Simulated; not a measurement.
# SiSeF2: what a guessed cell relaxes into, part 2 of 4

The task: take a trial cell of SiSeF2 to zero force and stress.

DFT PBE, scalar-relativistic, plane waves, PAW. Earlier steps stand in the parts before.

### 4 Coarse relaxation

Input file input.yaml:

```yaml
crystal:
  lattice:
    - [3.03636359, 0.0, 0.0]
    - [-1.5181818, 2.62956801, 0.0]
    - [0.0, 0.0, 7.69148967]
  atoms:
    - { symbol: Si, position: [0.0, 0.0, 0.0] }
    - { symbol: Se, position: [0.0, 0.0, 0.5] }
    - { symbol: F, position: [0.66666667, 0.33333333, 0.18978138] }
    - { symbol: F, position: [0.66666667, 0.33333333, 0.81021862] }
basis:
  ecutwfc: 420
kpoints:
  mp_grid: { grid: [6, 6, 2] }
hamiltonian:
  xc: pbe
scf:
  occupations: { method: gaussian, width: 0.1 }
  lower_state_search: "off"
output:
  forces: true
  stress: true
  eigenvalues: true
relax:
  adjacent_minimum: "off"
  f_tol: 0.04
  max_steps: 70
  cell: { stress_tol: 0.4 }
```

Started as:

```console
$ dft run input.yaml --threads 1 --pin off --max-ram 2560MiB --backend cpu --events-out ev --progress --plain --runs-dir out
```

The log of the run:

```text
Warning: RAYON_NUM_THREADS=1 ignored (pool sized by the plan → 1); use --threads N
Engine: dft, x86_64-unknown-linux-gnu
Pseudopotentials: kind: paw
Pseudopotential: Si, paw, valence charge 4, recommended cutoff 420 eV (normal), Si.paw
Pseudopotential: Se, paw, valence charge 16, recommended cutoff 420 eV (normal), Se.paw
Pseudopotential: F, paw, valence charge 7, recommended cutoff 420 eV (normal), F.paw
Functional definition: PBE
  parameter kappa = 0.804
  parameter beta = 0.06672455060314922
  exchange = pbe_x(kappa = kappa, mu = beta*pi^2/3)
  correlation = pbe_c(beta = beta)
Crystal: 4 atoms, lattice volume = 61.411 Å³
Basis set: ecut = 420 eV, 1189 PW (Γ), exchange–correlation on 48×48×108 points (8 copies of the dense FFT grid, shifted against one another)
Bands: 21, of which v1, the nominal top of the filled ones, is band 17 counted from 1 (16 counted from 0)
Symmetry: 12 space group operations
Space group: P-6m2 (ITA 187), of the structure as read, at distance tolerance 3.9e-5 Å
k-points: 14 of 72 (time reversal used)
Non-local potential: Si, projectors of the file, l = 0: 2, l = 1: 2, l = 2: 2
Non-local potential: Se, projectors of the file, l = 0: 2, l = 1: 2, l = 2: 3, l = 3: 1
Non-local potential: F, projectors of the file, l = 0: 2, l = 1: 2, l = 2: 1
PAW form: soft (Blöchl's): semilocal exchange-correlation on the pseudo side does not see the compensation charge
PAW one-centre angular grid: Si, 110 points (default); XC on 64 Gauss nodes
PAW one-centre angular grid: Se, 590 points (default); XC on 64 Gauss nodes
PAW one-centre angular grid: F, 110 points (default); XC on 64 Gauss nodes
Initial density: superposition of atomic densities (neutral atoms: chi_scale 0, normalization atom), corrected by the library's trained network
Initial wavefunctions: pseudopotential atomic-orbital guess
Functional: x = pbe(κ = 0.804, μ = 0.2195149727645171), c = pbe(β = 0.06672455060314922)
SCF iter   1: F=—  HF=-7718.813073 eV  |F-HF|=—  |Δ(HF+E_count)|=         —  Δρ=4.64e-3  dr2=5.41e-2  ethr=1.77e-3  ⟨swp⟩=5.4  Hψ=1435  notcnv=0
preconditioner: auto → LDOS  [insulator: Δε(μ)=0.198 eV  Ē_g=11.252 eV  σ=0.100 eV  W_gap=0.62  n_scr=12 (ndim 8)  ℏωp=23.2 eV  f_vac=0.015  D(μ)=2.24/eV (n_scr^D=24)  ε∞_Penn≈5.2  β→1.0]
SCF iter   2: F=—  HF=-7718.829628 eV  |F-HF|=—  |Δ(HF+E_count)|=   1.66e-2  Δρ=9.39e-3  dr2=2.90e-1  ethr=1.59e-4  ⟨swp⟩=2.0  Hψ=532  notcnv=0  defer=2
SCF iter   3: F=—  HF=-7718.806286 eV  |F-HF|=—  |Δ(HF+E_count)|=   2.33e-2  Δρ=1.89e-3  dr2=8.33e-3  ethr=1.59e-4  ⟨swp⟩=2.0  Hψ=448  notcnv=0  defer=4
SCF iter   4: F=—  HF=-7718.805713 eV  |F-HF|=—  |Δ(HF+E_count)|=   5.73e-4  Δρ=9.91e-4  dr2=3.75e-3  ethr=2.45e-5  ⟨swp⟩=1.0  Hψ=331  notcnv=0  defer=3
SCF iter   5: F=—  HF=-7718.805262 eV  |F-HF|=—  |Δ(HF+E_count)|=   4.51e-4  Δρ=4.66e-4  dr2=7.34e-4  ethr=1.10e-5  ⟨swp⟩=1.0  Hψ=290  notcnv=0  defer=3
SCF iter   6: F=—  HF=-7718.805160 eV  |F-HF|=—  |Δ(HF+E_count)|=   1.02e-4  Δρ=9.41e-5  dr2=6.14e-6  ethr=2.16e-6  ⟨swp⟩=1.0  Hψ=306  notcnv=0  defer=3
SCF iter   7: F=—  HF=-7718.805169 eV  |F-HF|=—  |Δ(HF+E_count)|=   8.17e-6  Δρ=4.96e-5  dr2=3.13e-6  ethr=1.81e-8  ⟨swp⟩=2.0  Hψ=420  notcnv=0  defer=3
SCF iter   8: F=—  HF=-7718.805169 eV  |F-HF|=—  |Δ(HF+E_count)|=   7.72e-8  Δρ=1.99e-5  dr2=1.25e-6  ethr=9.21e-9  ⟨swp⟩=2.1  Hψ=388  notcnv=0  defer=3
SCF iter   9: F=-7718.805169 eV  HF=-7718.805169 eV  |F-HF|=1.12e-9  |Δ(HF+E_count)|=   1.22e-7  Δρ=2.64e-6  dr2=4.70e-9  ethr=2.94e-10  ⟨swp⟩=4.1  Hψ=1096  notcnv=0
SCF 1 converged in 9 iterations: F = -7718.805169 eV  dr2 = 4.70e-9
relax step   1: F+E_penalty+E_count = -7718.80516854 eV  Δ(F+E_penalty+E_count) = +0.000e0 eV  max|allowed force component| = 1.006e0 eV/Å  Δτ_max = 0.0000 Å  P = -1.606 GPa  Ω = 61.411 Å³  (9 SCF iters, dr2 threshold 1.00e-7 eV, accepted)
Crystal: 4 atoms, lattice volume = 62.868 Å³
Basis set: ecut = 420 eV, 1191 PW (Γ), exchange–correlation on 48×48×108 points (8 copies of the dense FFT grid, shifted against one another)
Initial density: handed on by an earlier stage of this run
Initial wavefunctions: those handed on with the density
iter 1 solved again at ethr=1.00e-3 eV; its pass at ethr=3.10e-3 eV (dr2=3.41e-1 eV) is discarded
SCF iter   1: F=—  HF=-7719.163266 eV  |F-HF|=—  |Δ(HF+E_count)|=         —  Δρ=1.39e-2  dr2=3.42e-1  ethr=1.00e-3  ⟨swp⟩=1.0  Hψ=1745  notcnv=0
preconditioner: auto → LDOS  [insulator: Δε(μ)=0.342 eV  Ē_g=8.759 eV  σ=0.100 eV  W_gap=0.51  n_scr=12 (ndim 8)  ℏωp=20.9 eV  f_vac=0.022  D(μ)=4.15/eV (n_scr^D=50)  ε∞_Penn≈6.7  β→1.0]
SCF iter   2: F=—  HF=-7719.115643 eV  |F-HF|=—  |Δ(HF+E_count)|=   4.76e-2  Δρ=1.12e-2  dr2=9.22e-2  ethr=1.00e-3  ⟨swp⟩=2.0  Hψ=466  notcnv=0
SCF iter   3: F=—  HF=-7719.097034 eV  |F-HF|=—  |Δ(HF+E_count)|=   1.86e-2  Δρ=3.93e-3  dr2=3.53e-2  ethr=2.71e-4  ⟨swp⟩=2.0  Hψ=537  notcnv=0
SCF iter   4: F=—  HF=-7719.090365 eV  |F-HF|=—  |Δ(HF+E_count)|=   6.67e-3  Δρ=3.01e-3  dr2=4.63e-3  ethr=1.04e-4  ⟨swp⟩=2.5  Hψ=384  notcnv=0
SCF iter   5: F=—  HF=-7719.089580 eV  |F-HF|=—  |Δ(HF+E_count)|=   7.85e-4  Δρ=9.68e-4  dr2=9.03e-4  ethr=1.36e-5  ⟨swp⟩=2.0  Hψ=448  notcnv=0  defer=1
SCF iter   6: F=—  HF=-7719.089496 eV  |F-HF|=—  |Δ(HF+E_count)|=   8.44e-5  Δρ=1.59e-4  dr2=1.76e-5  ethr=2.65e-6  ⟨swp⟩=2.1  Hψ=400  notcnv=0  defer=1
SCF iter   7: F=—  HF=-7719.089356 eV  |F-HF|=—  |Δ(HF+E_count)|=   1.40e-4  Δρ=5.05e-5  dr2=2.95e-6  ethr=5.18e-8  ⟨swp⟩=2.0  Hψ=535  notcnv=0  defer=1
SCF iter   8: F=—  HF=-7719.089356 eV  |F-HF|=—  |Δ(HF+E_count)|=   3.20e-7  Δρ=1.97e-5  dr2=5.95e-7  ethr=8.68e-9  ⟨swp⟩=2.0  Hψ=518  notcnv=0  defer=1
SCF iter   9: F=-7719.089356 eV  HF=-7719.089356 eV  |F-HF|=4.87e-9  |Δ(HF+E_count)|=   6.90e-8  Δρ=3.83e-6  dr2=2.40e-8  ethr=1.18e-9  ⟨swp⟩=5.4  Hψ=1165  notcnv=0
SCF 2 converged in 9 iterations: F = -7719.089356 eV  dr2 = 2.40e-8
relax step   2: F+E_penalty+E_count = -7719.08935591 eV  Δ(F+E_penalty+E_count) = -2.842e-1 eV  max|allowed force component| = 4.707e-1 eV/Å  Δτ_max = 0.1159 Å  P = -1.019 GPa  Ω = 62.868 Å³  energy of the carried Pulay correction = -3.552e-3 eV  (9 SCF iters, dr2 threshold 4.00e-7 eV, accepted)
Crystal: 4 atoms, lattice volume = 62.818 Å³
Basis set: ecut = 420 eV, 1217 PW (Γ), exchange–correlation on 48×48×108 points (8 copies of the dense FFT grid, shifted against one another)
iter 1 solved again at ethr=1.93e-3 eV; its pass at ethr=3.10e-3 eV (dr2=6.56e-1 eV) is discarded
SCF iter   1: F=—  HF=-7719.296064 eV  |F-HF|=—  |Δ(HF+E_count)|=         —  Δρ=1.52e-2  dr2=6.55e-1  ethr=1.93e-3  ⟨swp⟩=1.0  Hψ=1728  notcnv=0
preconditioner: auto → LDOS  [metal: Δε(μ)=0.053 eV  Ē_g=9.182 eV  σ=0.100 eV  W_gap=0.29  n_scr=6 (ndim 8)  ℏωp=21.0 eV  f_vac=0.037  D(μ)=3.60/eV (n_scr^D=38)  β→1.0]
SCF iter   2: F=—  HF=-7719.237604 eV  |F-HF|=—  |Δ(HF+E_count)|=   5.85e-2  Δρ=9.03e-3  dr2=1.11e-1  ethr=1.93e-3  ⟨swp⟩=2.1  Hψ=342  notcnv=0
SCF iter   3: F=—  HF=-7719.230838 eV  |F-HF|=—  |Δ(HF+E_count)|=   6.77e-3  Δρ=4.46e-3  dr2=4.89e-2  ethr=3.27e-4  ⟨swp⟩=2.1  Hψ=605  notcnv=0
SCF iter   4: F=—  HF=-7719.219959 eV  |F-HF|=—  |Δ(HF+E_count)|=   1.09e-2  Δρ=1.98e-3  dr2=9.54e-3  ethr=1.44e-4  ⟨swp⟩=2.0  Hψ=446  notcnv=0
SCF iter   5: F=—  HF=-7719.218694 eV  |F-HF|=—  |Δ(HF+E_count)|=   1.26e-3  Δρ=1.06e-3  dr2=2.66e-3  ethr=2.80e-5  ⟨swp⟩=1.0  Hψ=290  notcnv=0
SCF iter   6: F=—  HF=-7719.218175 eV  |F-HF|=—  |Δ(HF+E_count)|=   5.20e-4  Δρ=1.99e-4  dr2=6.17e-5  ethr=7.83e-6  ⟨swp⟩=2.0  Hψ=460  notcnv=0
SCF iter   7: F=—  HF=-7719.218218 eV  |F-HF|=—  |Δ(HF+E_count)|=   4.30e-5  Δρ=1.74e-4  dr2=2.36e-5  ethr=1.82e-7  ⟨swp⟩=2.1  Hψ=497  notcnv=0
SCF iter   8: F=—  HF=-7719.218214 eV  |F-HF|=—  |Δ(HF+E_count)|=   4.03e-6  Δρ=4.95e-5  dr2=2.95e-6  ethr=6.93e-8  ⟨swp⟩=2.9  Hψ=529  notcnv=0
SCF iter   9: F=-7719.218213 eV  HF=-7719.218213 eV  |F-HF|=5.42e-8  |Δ(HF+E_count)|=   4.02e-7  Δρ=8.76e-6  dr2=1.03e-7  ethr=1.18e-9  ⟨swp⟩=4.3  Hψ=1345  notcnv=0
SCF 3 converged in 9 iterations: F = -7719.218213 eV  dr2 = 1.03e-7
relax step   3: F+E_penalty+E_count = -7719.21821308 eV  Δ(F+E_penalty+E_count) = -1.289e-1 eV  max|allowed force component| = 2.189e-1 eV/Å  Δτ_max = 0.0934 Å  P = +1.248 GPa  Ω = 62.818 Å³  energy of the carried Pulay correction = -3.432e-3 eV  (9 SCF iters, dr2 threshold 4.00e-7 eV, accepted)
[... from here on, the SCF cycles and remarks between the steps are left out ...]
relax step   4: F+E_penalty+E_count = -7719.25134864 eV  Δ(F+E_penalty+E_count) = -3.314e-2 eV  max|allowed force component| = 4.277e-3 eV/Å  Δτ_max = 0.0117 Å  P = -1.119 GPa  Ω = 63.869 Å³  energy of the carried Pulay correction = -5.946e-3 eV  (7 SCF iters, dr2 threshold 4.00e-7 eV, accepted)
relax step   5: F+E_penalty+E_count = -7719.26384053 eV  Δ(F+E_penalty+E_count) = -1.249e-2 eV  max|allowed force component| = 3.468e-2 eV/Å  Δτ_max = 0.0151 Å  P = -0.109 GPa  Ω = 61.998 Å³  energy of the carried Pulay correction = -1.440e-3 eV  (8 SCF iters, dr2 threshold 4.00e-7 eV, accepted)
relax step   6: F+E_penalty+E_count = -7719.32863322 eV  Δ(F+E_penalty+E_count) = -6.479e-2 eV  max|allowed force component| = 1.585e-2 eV/Å  Δτ_max = 0.0000 Å  P = +1.163 GPa  Ω = 61.998 Å³  stress off target by 3.37e0 GPa  SCF on the basis re-selected at this cell (its energy is not comparable with the rows above)  (6 SCF iters)
relax step   7: F+E_penalty+E_count = -7719.35792225 eV  Δ(F+E_penalty+E_count) = -2.929e-2 eV  max|allowed force component| = 1.202e-2 eV/Å  Δτ_max = 0.0282 Å  P = +0.851 GPa  Ω = 62.898 Å³  energy of the carried Pulay correction = -2.179e-3 eV  (7 SCF iters, dr2 threshold 4.00e-7 eV, accepted)
relax step   8: F+E_penalty+E_count = -7719.36405360 eV  Δ(F+E_penalty+E_count) = -6.131e-3 eV  max|allowed force component| = 4.973e-2 eV/Å  Δτ_max = 0.0511 Å  P = +0.319 GPa  Ω = 65.587 Å³  energy of the carried Pulay correction = -1.076e-2 eV  (8 SCF iters, dr2 threshold 4.00e-7 eV, accepted)
relax step   9: F+E_penalty+E_count = -7719.36323330 eV  Δ(F+E_penalty+E_count) = +8.203e-4 eV  max|allowed force component| = 1.402e-2 eV/Å  Δτ_max = 0.0010 Å  P = -0.038 GPa  Ω = 65.926 Å³  energy of the carried Pulay correction = -1.208e-2 eV  (6 SCF iters, dr2 threshold 4.00e-7 eV, accepted)
relax step  10: F+E_penalty+E_count = -7719.38749424 eV  Δ(F+E_penalty+E_count) = -2.426e-2 eV  max|allowed force component| = 1.576e-2 eV/Å  Δτ_max = 0.0000 Å  P = +0.287 GPa  Ω = 65.926 Å³  stress off target by 9.13e-1 GPa  SCF on the basis re-selected at this cell (its energy is not comparable with the rows above)  (6 SCF iters)
relax step  11: F+E_penalty+E_count = -7719.39151999 eV  Δ(F+E_penalty+E_count) = -4.026e-3 eV  max|allowed force component| = 1.600e-2 eV/Å  Δτ_max = 0.0308 Å  P = +0.243 GPa  Ω = 67.461 Å³  energy of the carried Pulay correction = -3.640e-3 eV  (6 SCF iters, dr2 threshold 4.00e-7 eV, accepted)
relax step  12: F+E_penalty+E_count = -7719.38892428 eV  Δ(F+E_penalty+E_count) = +2.596e-3 eV  max|allowed force component| = 2.833e-2 eV/Å  Δτ_max = 0.0228 Å  P = -0.134 GPa  Ω = 69.032 Å³  energy of the carried Pulay correction = -8.231e-3 eV  (7 SCF iters, dr2 threshold 4.00e-7 eV, accepted)
Basis set: ecut = 420 eV, 1353 PW (Γ), exchange–correlation on 40×40×144 points (8 copies of the dense FFT grid, shifted against one another)
iter 1 solved again at ethr=6.45e-7 eV; its pass at ethr=3.10e-3 eV (dr2=2.19e-4 eV) is discarded
SCF iter   1: F=—  HF=-7719.395245 eV  |F-HF|=—  |Δ(HF+E_count)|=         —  Δρ=7.99e-4  dr2=5.15e-5  ethr=6.45e-7  ⟨swp⟩=3.2  Hψ=2183  notcnv=0
preconditioner: auto → LDOS  [metal: Δε(μ)=0.045 eV  Ē_g=9.221 eV  σ=0.100 eV  W_gap=0.25  n_scr=6 (ndim 8)  ℏωp=20.0 eV  f_vac=0.176  D(μ)=4.53/eV (n_scr^D=52)  β→1.0]
SCF iter   2: F=—  HF=-7719.400903 eV  |F-HF|=—  |Δ(HF+E_count)|=   5.66e-3  Δρ=2.91e-4  dr2=3.47e-5  ethr=1.51e-7  ⟨swp⟩=2.0  Hψ=460  notcnv=0
SCF iter   3: F=—  HF=-7719.400886 eV  |F-HF|=—  |Δ(HF+E_count)|=   1.75e-5  Δρ=4.34e-5  dr2=3.42e-6  ethr=1.02e-7  ⟨swp⟩=2.0  Hψ=446  notcnv=0
SCF iter   4: F=—  HF=-7719.400897 eV  |F-HF|=—  |Δ(HF+E_count)|=   1.15e-5  Δρ=1.49e-5  dr2=2.09e-7  ethr=1.01e-8  ⟨swp⟩=1.0  Hψ=294  notcnv=0
SCF iter   5: F=—  HF=-7719.400897 eV  |F-HF|=—  |Δ(HF+E_count)|=   4.26e-7  Δρ=5.93e-6  dr2=2.96e-8  ethr=6.16e-10  ⟨swp⟩=1.3  Hψ=298  notcnv=0
SCF iter   6: F=-7719.400898 eV  HF=-7719.400898 eV  |F-HF|=7.10e-10  |Δ(HF+E_count)|=   4.03e-8  Δρ=8.47e-7  dr2=3.71e-10  ethr=7.53e-12  ⟨swp⟩=4.1  Hψ=1207  notcnv=0
SCF 13 converged in 6 iterations: F = -7719.400898 eV  dr2 = 3.71e-10
relax step  13: F+E_penalty+E_count = -7719.40089751 eV  Δ(F+E_penalty+E_count) = -1.197e-2 eV  max|allowed force component| = 2.895e-2 eV/Å  Δτ_max = 0.0000 Å  P = +0.002 GPa  Ω = 69.032 Å³  stress off target by 1.94e-1 GPa  SCF on the basis re-selected at this cell (its energy is not comparable with the rows above)  (6 SCF iters)
basis re-selected at this cell: Δ(F+E_penalty+E_count) = -1.197e-2 eV, ΔP = +0.136 GPa vs the last step (what re-selecting the basis moved, of the pressure what is left beyond the Pulay correction that the steps carried, after the strain that the cell walked since its last selection, with what the two solves' SCF thresholds leave and, on support functions, any second-order correction that the steps lacked; it is no measure of the basis error at this ecutwfc). The dense FFT grid was sized anew with the basis: this SCF ran on 20×20×72 points, the steps before it on 20×20×64, so part of this shift can come from that change (see relax.cell in the input reference). This SCF's stress stands 1.94e-1 GPa from its target on what of the cell is left free (relax.cell.stress_tol is 4.00e-1 GPa) and its largest allowed force component is 2.89e-2 eV/Å (relax.f_tol is 4.00e-2 eV/Å): within both
SCF converged after 6 iterations
Free energy (F): -7719.400898 eV
Harris-Foulkes:  -7719.400898 eV  (|F-HF|=7.10e-10)
Internal energy: -7719.378261 eV  (E = F + TS)
E sigma→0 (E₀):  -7719.389579 eV
Entropy (-TS):   -0.022637 eV (-5.659 meV/atom)
Fermi energy:    4.888054 eV
--- Per-component energies (eV) ---
  E_band       = -513.314066
  E_kinetic    = 565.565340
  E_local      = -4194.851700  (includes V_loc(G=0)·N_el)
  E_nonlocal   = -421.990019
  E_hartree    = 1899.876268
  E_xc         = -316.812834
  E_vxc        = -346.456448  (∫ρ·V_xc dr)
  E_paw        = -2823.752184  (= ΣΔE_a)
  E_vpaw       = 84.662485  (= ΣTr[D̂ρ^β])
  E_aug_tail   = 0.003436  (compensation charges beyond the density's cutoff)
  E_ewald      = -2427.416568
  E_smearing   = -0.022637  (= −TS)
  E_closure    = -0.000000  (closes the sum)
  Σ components = -7719.400898   (vs F -7719.400898, Δ=0.00e0)
--- Forces (eV/Å), atoms counted from 1 ---
  atom   1  Si    -0.00000000    -0.00000000    -0.00000000
  atom   2  Se     0.00000000     0.00000000     0.00000000
  atom   3  F     -0.00000000    -0.00000000    -0.02894668
  atom   4  F     -0.00000000    -0.00000000     0.02894668
  max |Σ_I F_I| component: 1.22e-15 eV/Å
--- Stress (GPa, compression-positive) ---
       -0.093822       0.000000       0.000000
        0.000000      -0.093822       0.000000
        0.000000       0.000000       0.193969
  P = ⅓ Tr σ = 0.0021 GPa (0.021 kbar)
--- Band table (eV; the first three rows and the last of 14) ---
  k-point 0: bands = ["-42.8510", "-42.8510", "-42.7134", "-42.7134", "-42.6875", "-19.4305", "-19.0711", "-9.8836", "-5.5738", "-0.6741", "0.5912", "0.5912", "0.8041", "0.8041", "1.7313", "2.4315", "7.7070", "9.9747", "9.9747", "10.9467", "13.4971"]
  k-point 1: bands = ["-42.8510", "-42.8510", "-42.7134", "-42.7134", "-42.6875", "-19.4305", "-19.0711", "-9.8833", "-5.5767", "-0.6238", "0.5909", "0.5909", "0.8038", "0.8038", "1.4690", "2.6910", "7.5409", "9.9747", "9.9747", "11.4972", "13.0181"]
  k-point 2: bands = ["-42.8513", "-42.8451", "-42.7157", "-42.7140", "-42.6842", "-19.2826", "-18.9558", "-9.2870", "-5.2270", "-0.5885", "-0.3507", "0.0638", "0.4216", "0.6766", "2.3013", "2.9760", "6.6817", "8.6446", "9.0029", "10.3034", "11.5873"]
  k-point 13: bands = ["-42.8380", "-42.8380", "-42.7198", "-42.7198", "-42.6725", "-18.7290", "-18.5272", "-5.4999", "-2.8887", "-2.0615", "-1.7743", "-1.3488", "-0.8297", "0.1712", "1.2079", "1.2214", "4.6590", "4.9277", "5.5364", "8.0406", "11.2476"]
--- Relaxed structure (10 steps of the walk, 10 accepted, 3 SCFs on fresh bases) ---
  F+E_penalty+E_count = -7719.40089751 eV   max|allowed force component| = 2.895e-2 eV/Å   (the final SCF, on the basis selected at the relaxed cell)
  cell:  # Å, volume = 69.0324 Å³
    - [2.830527002359592, 2.6910569821531274e-9, 1.2683093692189863e-17]
    - [-1.4152635035103198, 2.451308288795694, -6.341546856537604e-18]
    - [3.2127866480921915e-17, -1.601978858644783e-32, 9.949192132329241]
  atoms:
    - { symbol: Si, position: [-9.251858607474675e-18, -1.8503717008154277e-17, 5.6384509061455295e-19] }
    - { symbol: Se, position: [-9.251858607474697e-18, -1.850371700815411e-17, 0.5] }
    - { symbol: F, position: [0.6666666666666667, 0.33333333333333337, 0.14558460647735944] }
    - { symbol: F, position: [0.6666666666666667, 0.33333333333333337, 0.8544153935226406] }
```

It took 39 s on 1 thread of Intel Xeon at 2.70GHz, shared host; peak memory 0.37 GiB.

The steps of the relaxation:

| step | energy from step 1 (eV/cell) | largest force component (eV/Å) | pressure (GPa) | volume (Å³) |
| --- | --- | --- | --- | --- |
| 1 | 0.0000 | 1.0056 | -1.61 | 61.41 |
| 2 | -0.2842 | 0.4707 | -1.02 | 62.87 |
| 3 | -0.4130 | 0.2189 | 1.25 | 62.82 |
| 4 | -0.4462 | 0.0043 | -1.12 | 63.87 |
| 5 | -0.4587 | 0.0347 | -0.11 | 62.00 |
| 6 | -0.5235 | 0.0159 | 1.16 | 62.00 |
| 7 | -0.5528 | 0.0120 | 0.85 | 62.90 |
| 8 | -0.5589 | 0.0497 | 0.32 | 65.59 |
| 9 | -0.5581 | 0.0140 | -0.04 | 65.93 |
| 10 | -0.5823 | 0.0158 | 0.29 | 65.93 |
| 11 | -0.5864 | 0.0160 | 0.24 | 67.46 |
| 12 | -0.5838 | 0.0283 | -0.13 | 69.03 |
| 13 | -0.5957 | 0.0289 | 0.00 | 69.03 |

Step 1 is the start. Steps 6, 10, 13 each repeat the geometry before them on a plane-wave basis chosen anew, so the energy can jump there without any move. The walk judges its steps with a correction for the finite basis (Pulay term) that this column leaves out, so accepted steps can climb here and lower ones be refused.

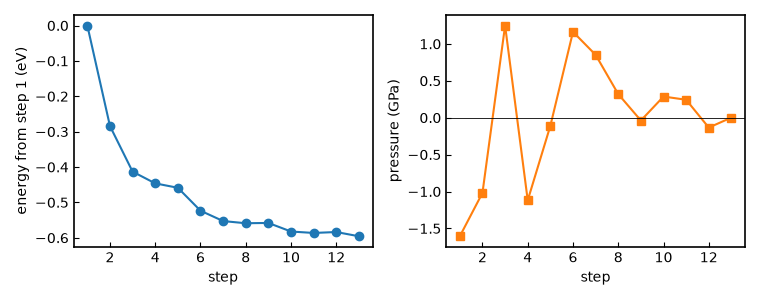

Energy and pressure along the relaxation.

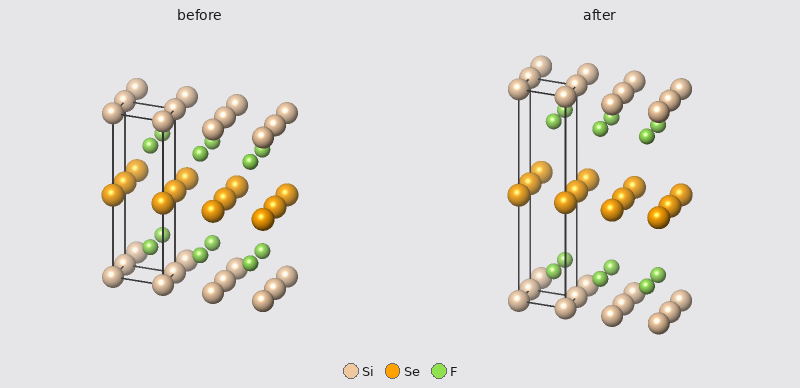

Before and after, at one scale.

|  | before | after | change |
| --- | --- | --- | --- |
| a (Å) | 3.036 | 2.831 | -6.8 % |
| b (Å) | 3.036 | 2.831 | -6.8 % |
| c (Å) | 7.691 | 9.949 | +29.4 % |
| volume (Å³/atom) | 15.35 | 17.26 | +12.4 % |
| shortest distance (Å) | 2.281 | 2.184 | -4.3 % |
| space group (0.01 Å) | P-6m2 | P-6m2 | same |

The end holds layers, chains or molecules that no bond joins, and this functional has no dispersion term, so the space between them comes out too large.

The run keeps the 12 symmetry operations of the start, so it could not have lowered the symmetry.

[end of part 2 of 4]
